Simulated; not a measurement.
## Single-point calculation of Li₂BiS₂

- system: Li₂BiS₂ (Imm2, 5 atoms in the cell)
- method: DFT r2SCAN, scalar-relativistic, plane waves, PAW, no spin polarisation

The structure derives from a Materials Project entry. Figures and captions count atoms from 1; the log counts them from 0 in places.

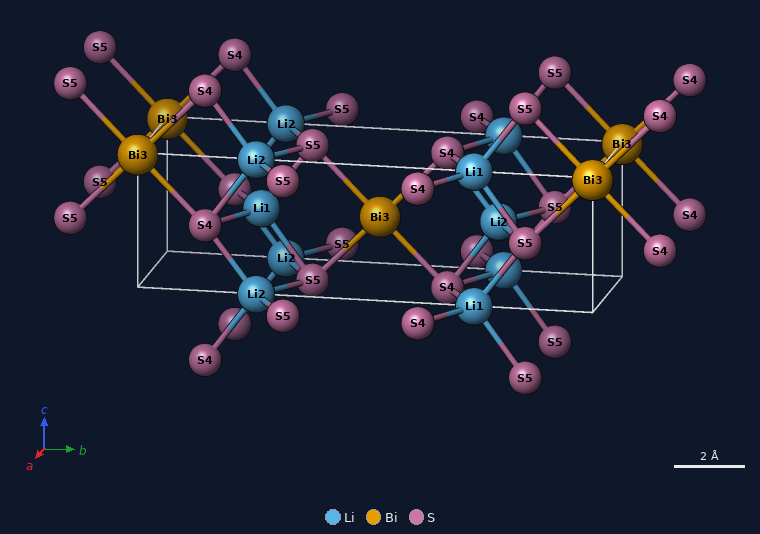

The input geometry (ball-and-stick view of the cell 2 times as large as that of the calculation, set on its symmetry axes, seen slightly off an axis; bonded neighbours outside the cell are drawn too; atoms are numbered from 1 in the order of the input). An atom can appear more than once, as a periodic image.

### Results in brief

- outcome: converged
- space group (tolerance 0.01 Å): Imm2 (44)
- electrons treated: 33
- free energy: −14637.6848 eV
- Fermi energy: 5.385 eV
- gap on the k-point mesh: none (metallic)
- pressure: −0.64 GPa
- largest force (length of the vector): 0.058 eV/Å
- hardware: 2 threads of Intel Xeon @ 2.70GHz, 189 GiB of memory available, shared host
- wall time: 40 s (CPU time 78 s)
- peak memory: 0.67 GiB

### Remarks

Spin–orbit coupling is left out, which matters for Bi. The cell holds an odd number of electrons but the run has no spin polarisation, so a band is left half filled.

### Input
```yaml
crystal:
  lattice:
    - [0.0, 0.0, 4.01526]
    - [-4.074852, 0.0, 0.0]
    - [2.037426, -6.701238, -2.00763]
  atoms:
    - { symbol: Li, position: [0.257195, 0.260486, 0.520972] }
    - { symbol: Li, position: [0.736223, 0.739514, 0.479028] }
    - { symbol: Bi, position: [0.983691, 0.0, 0.0] }
    - { symbol: S, position: [0.339002, 0.851853, 0.703706] }
    - { symbol: S, position: [0.635296, 0.148147, 0.296294] }
basis:
  ecutwfc: 500
  fft_grid_basis: typed
kpoints:
  mp_grid: { grid: [8, 8, 8] }
hamiltonian:
  xc: r2scan
  pseudopotentials: { kind: paw }
scf:
  occupations: { method: gaussian, width: 0.05 }
output:
  forces: true
  stress: true
  eigenvalues: true
  bader: true
  write_density: true
  volumetric_format: npy
```

Launched with:
```bash
dft run input.yaml --threads 2 --pin off --max-ram 4096MiB --backend cpu --events-out ev --progress --plain --runs-dir out
```

### The program's output
```
Engine: dft, x86_64-unknown-linux-gnu
Pseudopotentials: kind: paw
Pseudopotential: Li, paw, valence charge 3, recommended cutoff 500 eV (meta_gga), Li.paw
Pseudopotential: Bi, paw, valence charge 15, recommended cutoff 500 eV (meta_gga), Bi.paw
Pseudopotential: S, paw, valence charge 6, recommended cutoff 500 eV (meta_gga), S.paw
Functional definition: r2SCAN
  parameter k0 = 0.174
  parameter k1 = 0.065
  parameter a1 = 4.9479
  exchange = r2scan_x(k0 = k0, k1 = k1, a1 = a1)
  correlation = r2scan_c
Crystal: 5 atoms, lattice volume = 109.643 Å³
Basis set: ecut = 500 eV, 2801 PW (Γ), exchange–correlation on 120×120×216 points (64 copies of the dense FFT grid, shifted against one another)
Bands: 22, of which v1, the nominal top of the filled ones, is band 17 counted from 1 (16 counted from 0)
Symmetry: 4 space group operations
Space group: Imm2 (ITA 44), of the structure as read, at distance tolerance 4.8e-5 Å
k-points: 95 of 512 (time reversal used)
Non-local potential: Li, projectors of the file, l = 0: 3, l = 1: 2, l = 2: 1
Non-local potential: Bi, projectors of the file, l = 0: 2, l = 1: 2, l = 2: 2, l = 3: 2
Non-local potential: S, projectors of the file, l = 0: 2, l = 1: 2, l = 2: 2
PAW form: soft (Blöchl's): semilocal exchange-correlation on the pseudo side does not see the compensation charge
PAW frozen core: Bi, regenerated for the run's functional (the file was generated under x = pbe(κ = 0.804, μ = 0.2195149727645171), c = pbe(β = 0.06672455060314922))
PAW frozen core: S, regenerated for the run's functional (the file was generated under x = pbe(κ = 0.804, μ = 0.2195149727645171), c = pbe(β = 0.06672455060314922))
PAW one-centre angular grid: Li, 302 points (default); XC on 327 of its mesh's 2665 points in the sphere
PAW one-centre angular grid: Bi, 590 points (default); XC on 160 Gauss nodes
PAW one-centre angular grid: S, 302 points (default); XC on 160 Gauss nodes
Initial density: superposition of atomic densities (neutral atoms: chi_scale 0, normalization atom), corrected by the library's trained network
Initial wavefunctions: pseudopotential atomic-orbital guess
Functional: x = r2scan, c = r2scan; τ floored in thin density (d = 2e-4 eV/Å³)
SCF iter   1: F=—  HF=-14637.612800 eV  |F-HF|=—  |Δ(HF+E_count)|=         —  Δρ=4.13e-3  dr2=2.03e-2  dr2_τ=1.32e-2  ethr=1.77e-3  ⟨swp⟩=6.6  Hψ=11453  notcnv=0
preconditioner: auto → LDOS  [metal: Δε(μ)=0.046 eV  Ē_g=10.014 eV  σ=0.050 eV  W_gap=0.41  n_scr=24 (ndim 8)  ℏωp=15.5 eV  f_vac=0.020  D(μ)=0.81/eV (n_scr^D=2)  β→1.0]
SCF iter   2: F=—  HF=-14637.685058 eV  |F-HF|=—  |Δ(HF+E_count)|=   7.23e-2  Δρ=1.01e-3  dr2=1.59e-3  dr2_τ=4.35e-5  ethr=6.15e-5  ⟨swp⟩=2.0  Hψ=4825  notcnv=0  defer=117
SCF iter   3: F=—  HF=-14637.685032 eV  |F-HF|=—  |Δ(HF+E_count)|=   2.62e-5  Δρ=6.21e-4  dr2=8.82e-4  dr2_τ=1.79e-5  ethr=4.80e-6  ⟨swp⟩=2.0  Hψ=3347  notcnv=0  defer=117
SCF iter   4: F=—  HF=-14637.684780 eV  |F-HF|=—  |Δ(HF+E_count)|=   2.52e-4  Δρ=1.74e-4  dr2=8.59e-5  dr2_τ=1.93e-6  ethr=2.67e-6  ⟨swp⟩=3.0  Hψ=3370  notcnv=0  defer=117
SCF iter   5: F=—  HF=-14637.684758 eV  |F-HF|=—  |Δ(HF+E_count)|=   2.21e-5  Δρ=5.22e-5  dr2=6.20e-6  dr2_τ=1.20e-7  ethr=2.60e-7  ⟨swp⟩=2.0  Hψ=2589  notcnv=0  defer=117
SCF iter   6: F=—  HF=-14637.684758 eV  |F-HF|=—  |Δ(HF+E_count)|=   4.44e-7  Δρ=1.89e-5  dr2=4.82e-7  dr2_τ=1.84e-8  ethr=1.88e-8  ⟨swp⟩=2.0  Hψ=3335  notcnv=0  defer=117
SCF iter   7: F=-14637.684759 eV  HF=-14637.684759 eV  |F-HF|=2.22e-8  |Δ(HF+E_count)|=   3.99e-7  Δρ=5.22e-6  dr2=3.03e-8  dr2_τ=1.96e-9  ethr=3.03e-10  ⟨swp⟩=10.7  Hψ=11118  notcnv=0
SCF 1 converged in 7 iterations: F = -14637.684759 eV  dr2 = 3.03e-8
  greatest PAW one-centre occupation: 0.999 electrons in one spin orbital (limit 2), on the Li atom at site 1 (counted from 0), in its partial waves of l = 0
```

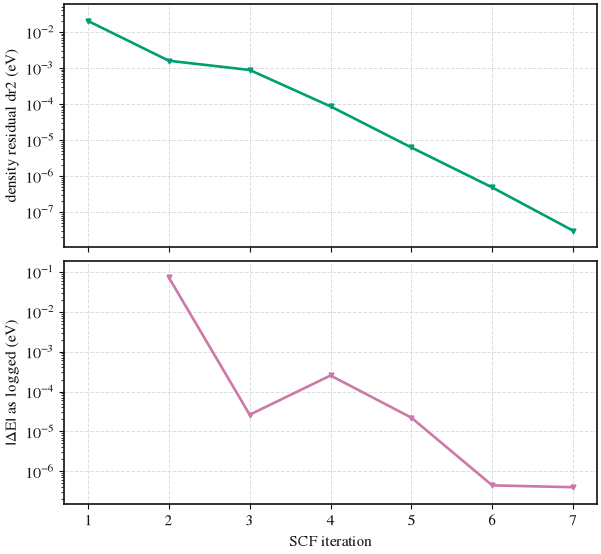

Convergence of the self-consistent field: density residual dr2 and size of the energy change against the SCF iteration. The residual falls at every step.

```
SCF converged after 7 iterations
Free energy (F): -14637.684759 eV
Harris-Foulkes:  -14637.684759 eV  (|F-HF|=2.22e-8)
Internal energy: -14637.683814 eV  (E = F + TS)
E sigma→0 (E₀):  -14637.684287 eV
Entropy (-TS):   -0.000944 eV (-0.189 meV/atom)
Fermi energy:    5.385459 eV
--- Per-component energies (eV) ---
  E_band       = -361.487232
  E_kinetic    = 557.980280
  E_local      = -2309.389979  (includes V_loc(G=0)·N_el)
  E_nonlocal   = 552.998015
  E_hartree    = 764.805161
  E_xc         = -346.368524
  E_vxc        = -376.789772  (∫ρ·V_xc dr)
  E_paw        = -11950.972251  (= ΣΔE_a)
  E_vpaw       = -337.532861  (= ΣTr[D̂ρ^β])
  E_aug_tail   = -0.000487  (compensation charges beyond the density's cutoff)
  E_vtau       = 21.640164  (kinetic-family band-sum trace: ∫τ·v_τ [+ j·A + Jᵃ·Aᵃ] dr)
  E_ewald      = -1907.392044
  E_core_change = 0.656014  (= ΣΔE_core)
  E_smearing   = -0.000944  (= −TS)
  E_closure    = 0.000000  (closes the sum)
  Σ components = -14637.684759   (vs F -14637.684759, Δ=0.00e0)
--- Forces (eV/Å), atoms counted from 1 ---
  atom   1  Li     0.00000000    -0.02553575    -0.05244626
  atom   2  Li     0.00000000     0.02553575    -0.05244626
  atom   3  Bi     0.00000000     0.00000000     0.01379583
  atom   4  S      0.00000000     0.02300632     0.04548805
  atom   5  S      0.00000000    -0.02300632     0.04548805
  max |Σ_I F_I| component: 1.21e-4 eV/Å
--- Stress (GPa, compression-positive) ---
       -0.962686       0.000000       0.000000
        0.000000      -0.432495       0.000000
        0.000000       0.000000      -0.538382
  P = ⅓ Tr σ = -0.6445 GPa (-6.445 kbar)
--- Band table (eV; the first three rows and the last of 95) ---
  k-point 0: bands = ["-41.6250", "-41.5993", "-18.7076", "-18.6915", "-18.5752", "-18.5663", "-18.5658", "-8.7651", "-7.5199", "-4.7651", "2.3503", "2.4004", "2.6878", "2.7868", "2.8318", "3.1924", "7.1786", "7.4442", "8.3236", "9.3972", "10.1358", "11.2472"]
  k-point 1: bands = ["-41.6250", "-41.5993", "-18.7076", "-18.6915", "-18.5752", "-18.5663", "-18.5658", "-8.7453", "-7.5646", "-4.7228", "2.1554", "2.2075", "2.7011", "2.8679", "3.1212", "3.3043", "7.0884", "7.3935", "8.1759", "9.2980", "9.9934", "11.3138"]
  k-point 2: bands = ["-41.6250", "-41.5993", "-18.7076", "-18.6915", "-18.5752", "-18.5663", "-18.5658", "-8.6921", "-7.6751", "-4.6228", "1.8460", "2.0236", "2.5705", "3.1555", "3.5012", "3.5461", "6.8616", "7.2696", "7.8445", "8.9659", "9.9488", "11.2634"]
  k-point 94: bands = ["-41.6115", "-41.6115", "-18.7183", "-18.6807", "-18.5831", "-18.5816", "-18.5185", "-7.4988", "-7.1692", "-5.5138", "0.5830", "0.7512", "2.2815", "2.3507", "2.6318", "3.2730", "3.6777", "7.6492", "8.6711", "10.1886", "10.5538", "10.5663"]
--- Bader charges: 5 sites ---
  site symbol  charge [e]  shift [e]
     0     Li      0.8782     0.0005
     1     Li      0.8782     0.0005
     2     Bi      0.9540     0.0000
     3      S     -1.3552     0.0005
     4      S     -1.3552     0.0005
  estimated error of the sums over rays = 3.0e-4 e
```

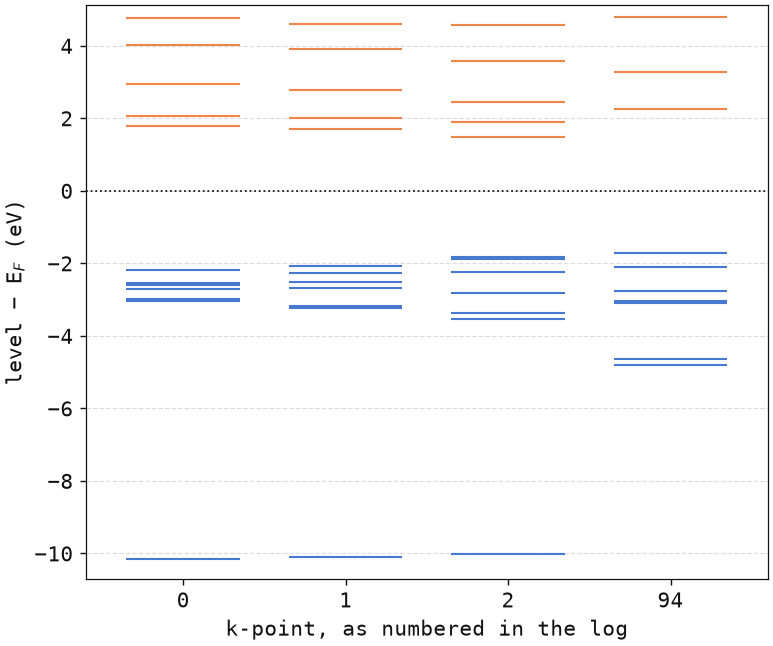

Kohn–Sham levels near the Fermi level (dotted) at the few k-points that the log prints; levels within 0.02 eV of each other stand side by side. The system is metallic on the full mesh.
